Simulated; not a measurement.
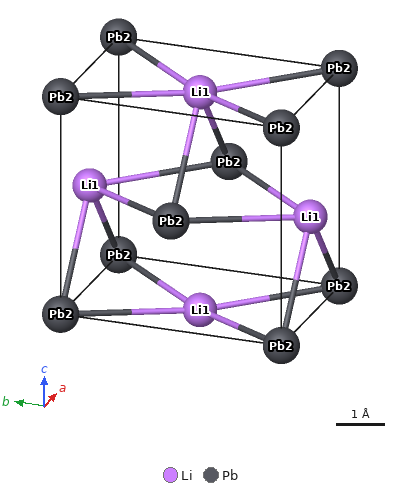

*The structure as given in the input (ball-and-stick view of the cell 2 times as large as that of the calculation, set on its symmetry axes, seen at an oblique angle; atoms are numbered from 1 in the order of the input). An atom can appear more than once, as a periodic image.*

Run report: LiPb, single-point calculation

System: LiPb (Amm2, 2 atoms in the cell).
Method: DFT PBEsol, scalar-relativistic, plane waves, PAW, no spin polarisation.

The structure derives from an entry of the Crystallography Open Database. It belongs to a series of runs on one base structure; here: atom 1 (Li) moved by (-0.225, +0.000) A along [1 1 0] and z. Figures and captions count atoms from 1; the log counts them from 0 in places.

Input file
```yaml
crystal:
  lattice:
    - [3.522, 0.0, 0.0]
    - [0.0, 3.522, 0.0]
    - [0.0, 0.0, 3.522]
  atoms:
    - { symbol: Li, position: [0.4548270796, 0.4548270796, 0.5] }
    - { symbol: Pb, position: [0.0, 0.0, 0.0] }
basis:
  ecutwfc: 420
kpoints:
  mp_grid: { grid: [14, 14, 14] }
hamiltonian:
  xc: pbesol
scf:
  occupations: { method: gaussian, width: 0.15 }
output:
  forces: true
  stress: true
  eigenvalues: true
  write_density: true
  write_potential: true
  elf: true
  volumetric_format: npy
```

Launched with:
```bash
dft run input.yaml --threads 1 --pin off --max-ram 2560MiB --backend cpu --events-out ev --progress --plain --runs-dir out
```

Output
```
Engine: dft, aarch64-unknown-linux-gnu
Pseudopotentials: kind: paw
Pseudopotential: Li, paw, valence charge 3, recommended cutoff 420 eV (normal), Li.paw
Pseudopotential: Pb, paw, valence charge 14, recommended cutoff 420 eV (normal), Pb.paw
Functional definition: PBEsol
  exchange = pbesol_x
  correlation = pbesol_c
Crystal: 2 atoms, lattice volume = 43.689 Å³
Basis set: ecut = 420 eV, 847 PW (Γ), exchange–correlation on 48×48×48 points (8 copies of the dense FFT grid, shifted against one another)
Bands: 13, of which v1, the nominal top of the filled ones, is band 9 counted from 1 (8 counted from 0)
Symmetry: 4 space group operations
Space group: Amm2 (ITA 38), of the structure as read, at distance tolerance 3.5e-5 Å
k-points: 456 of 2744 (time reversal used)
Non-local potential: Li, projectors of the file, l = 0: 3, l = 1: 2, l = 2: 1
Non-local potential: Pb, projectors of the file, l = 0: 2, l = 1: 2, l = 2: 2, l = 3: 2
PAW form: soft (Blöchl's): semilocal exchange-correlation on the pseudo side does not see the compensation charge
PAW frozen core: Pb, regenerated for the run's functional, and the local potential with it (the file was generated under x = pbe(κ = 0.804, μ = 0.2195149727645171), c = pbe(β = 0.06672455060314922))
PAW one-centre angular grid: Li, 110 points (default); XC on 64 Gauss nodes
PAW one-centre angular grid: Pb, 590 points (default); XC on 64 Gauss nodes
Initial density: superposition of atomic densities (neutral atoms: chi_scale 0, normalization atom), corrected by the library's trained network
Initial wavefunctions: pseudopotential atomic-orbital guess
Functional: x = pbesol(κ = 0.804, μ = 0.12345679012345678), c = pbesol(β = 0.046)
SCF iter   1: F=—  HF=-11958.496882 eV  |F-HF|=—  |Δ(HF+E_count)|=         —  Δρ=2.12e-3  dr2=1.22e-3  ethr=1.77e-3  ⟨swp⟩=5.9  Hψ=33665  notcnv=0
preconditioner: auto → none  [metal: Δε(μ)=0.004 eV  Ē_g=17.796 eV  σ=0.150 eV  W_gap=0.02  n_scr=6 (ndim 8)  ℏωp=21.8 eV  f_vac=0.000  D(μ)=0.70/eV (n_scr^D=0)  sad-step TF]
SCF iter   2: F=—  HF=-11958.495412 eV  |F-HF|=—  |Δ(HF+E_count)|=   1.47e-3  Δρ=1.17e-3  dr2=4.49e-4  ethr=7.16e-6  ⟨swp⟩=2.3  Hψ=12923  notcnv=0
SCF iter   3: F=—  HF=-11958.495278 eV  |F-HF|=—  |Δ(HF+E_count)|=   1.35e-4  Δρ=6.06e-4  dr2=2.26e-4  ethr=2.64e-6  ⟨swp⟩=2.0  Hψ=9651  notcnv=0
SCF iter   4: F=—  HF=-11958.495170 eV  |F-HF|=—  |Δ(HF+E_count)|=   1.08e-4  Δρ=1.37e-4  dr2=1.45e-5  ethr=1.33e-6  ⟨swp⟩=2.0  Hψ=8627  notcnv=0
SCF iter   5: F=—  HF=-11958.495162 eV  |F-HF|=—  |Δ(HF+E_count)|=   7.71e-6  Δρ=3.81e-5  dr2=1.26e-6  ethr=8.50e-8  ⟨swp⟩=2.0  Hψ=9197  notcnv=0
SCF iter   6: F=—  HF=-11958.495161 eV  |F-HF|=—  |Δ(HF+E_count)|=   3.08e-7  Δρ=2.07e-5  dr2=4.14e-7  ethr=7.39e-9  ⟨swp⟩=2.0  Hψ=9155  notcnv=0
SCF iter   7: F=-11958.495161 eV  HF=-11958.495161 eV  |F-HF|=6.25e-8  |Δ(HF+E_count)|=   1.61e-7  Δρ=8.17e-6  dr2=6.36e-8  ethr=5.88e-10  ⟨swp⟩=8.1  Hψ=39028  notcnv=0
SCF 1 converged in 7 iterations: F = -11958.495161 eV  dr2 = 6.36e-8
  greatest PAW one-centre occupation: 1.000 electrons in one spin orbital (limit 2), on the Li atom at site 0 (counted from 0), in its partial waves of l = 0
```

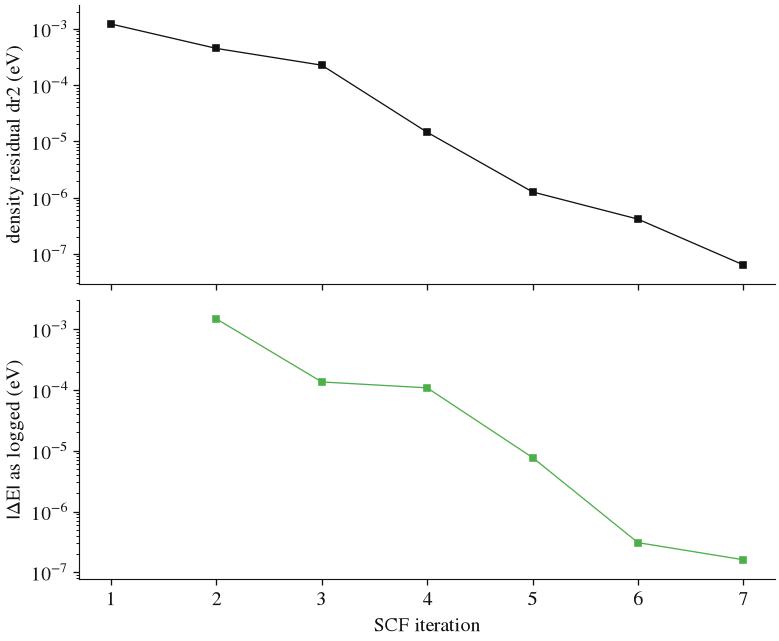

*Convergence of the self-consistent field: density residual dr2 and size of the energy change against the SCF iteration.*

The residual falls at every step.

```
SCF converged after 7 iterations
Free energy (F): -11958.495161 eV
Harris-Foulkes:  -11958.495161 eV  (|F-HF|=6.25e-8)
Internal energy: -11958.487294 eV  (E = F + TS)
E sigma→0 (E₀):  -11958.491227 eV
Entropy (-TS):   -0.007868 eV (-3.934 meV/atom)
Fermi energy:    8.244957 eV
--- Per-component energies (eV) ---
  E_band       = -140.794764
  E_kinetic    = 312.488708
  E_local      = -1240.256439  (includes V_loc(G=0)·N_el)
  E_nonlocal   = 318.333945
  E_hartree    = 482.434521
  E_xc         = -229.579248
  E_vxc        = -146.595390  (∫ρ·V_xc dr)
  E_paw        = -10276.711982  (= ΣΔE_a)
  E_vpaw       = -349.644090  (= ΣTr[D̂ρ^β])
  E_aug_tail   = 0.000062  (compensation charges beyond the density's cutoff)
  E_ewald      = -1325.258976
  E_core_change = 0.062117  (= ΣΔE_core)
  E_smearing   = -0.007868  (= −TS)
  E_closure    = 0.000000  (closes the sum)
  Σ components = -11958.495161   (vs F -11958.495161, Δ=0.00e0)
--- Forces (eV/Å), atoms counted from 1 ---
  atom   1  Li     0.26347365     0.26347365     0.00000000
  atom   2  Pb    -0.26347326    -0.26347326     0.00000000
  max |Σ_I F_I| component: 3.93e-7 eV/Å
--- Stress (GPa, compression-positive) ---
       -0.096853       0.464416       0.000000
        0.464416      -0.096853       0.000000
        0.000000       0.000000       0.195149
  P = ⅓ Tr σ = 0.0005 GPa (0.005 kbar)
--- Band table (eV; the first three rows and the last of 456) ---
  k-point 0: bands = ["-37.7472", "-8.5950", "-8.5946", "-8.3414", "-8.3361", "-8.3345", "-2.3145", "10.5292", "10.5678", "10.5970", "13.7891", "14.6474", "14.7168"]
  k-point 1: bands = ["-37.7471", "-8.5938", "-8.5836", "-8.3454", "-8.3385", "-8.3357", "-2.2633", "9.9048", "10.6456", "10.6679", "13.9073", "14.6898", "15.3182"]
  k-point 2: bands = ["-37.7469", "-8.5916", "-8.5518", "-8.3568", "-8.3499", "-8.3347", "-2.1115", "8.6846", "10.8541", "10.8780", "13.9902", "14.8162", "16.7525"]
  k-point 455: bands = ["-37.7433", "-8.5190", "-8.5136", "-8.5125", "-8.2036", "-8.2035", "2.5448", "7.5742", "7.5912", "7.6551", "10.7827", "10.8839", "10.9038"]
```

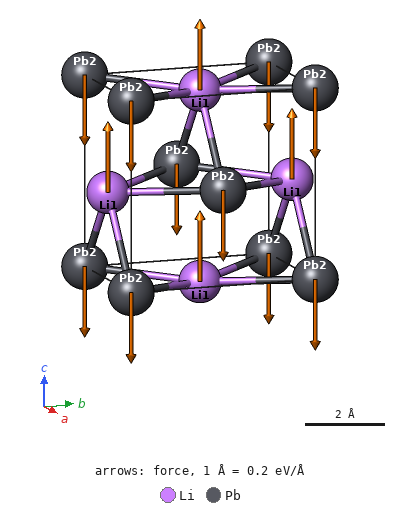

*Forces on the atoms as orange arrows (ball-and-stick view of the cell 2 times as large as that of the calculation, set on its symmetry axes, seen slightly off an axis; atoms are numbered from 1 in the order of the input).*

The largest act on Li1 (0.37 eV/Å); Pb2 (0.37 eV/Å). The geometry is not a stationary point of this energy.

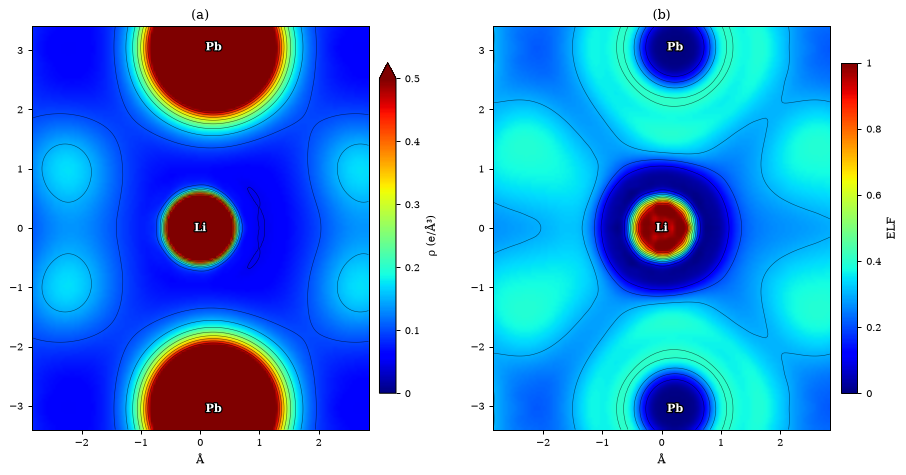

*(a) valence pseudo-density; (b) electron localisation function on the (110) plane of the conventional cell.*

Atoms in the plane: Li and Pb. Away from the nuclei the density in this plane falls to 0.05 e/Å³ at its lowest. The strong features right at Li lie inside the PAW spheres (semicore, d or f shells) and say nothing about bonding. In a PAW calculation such maps are meaningful between the atoms, not at the nuclei.

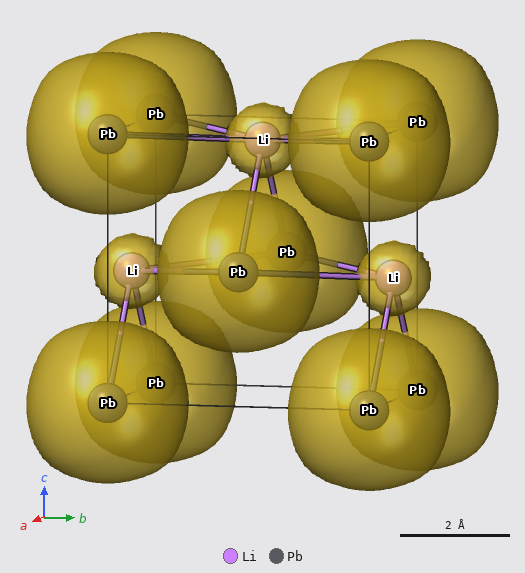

*Isosurface of the valence charge density (pseudo) at 0.15 e/Å³ (yellow), seen slightly off an axis. Sticks mark near contacts. The outline is the cell set on symmetry axes.*

At this value the density breaks into separate islands; it holds about 85 % of the electrons treated as valence (semicore included). It is pinched off along the Li–Pb (2.87 Å) and Li–Pb (3.06 Å) contacts. On the grid the lowest density along these lines, outside the cores, is 0.08 e/Å³ (Li–Pb, 2.87 Å) and 0.07 e/Å³ (Li–Pb, 3.06 Å).

Key numbers

- outcome: converged
- space group (tolerance 0.01 Å): Amm2 (38)
- electrons treated: 17
- free energy: −11958.4952 eV
- Fermi energy: 8.245 eV
- gap on the k-point mesh: none (metallic)
- pressure: 0.00 GPa
- largest force (length of the vector): 0.373 eV/Å
- hardware: 1 thread of Arm Neoverse V2, 24 GiB of memory available, shared host
- wall time: 28 s
- peak memory: 0.54 GiB

Notes

Spin–orbit coupling is left out, which matters for Pb.
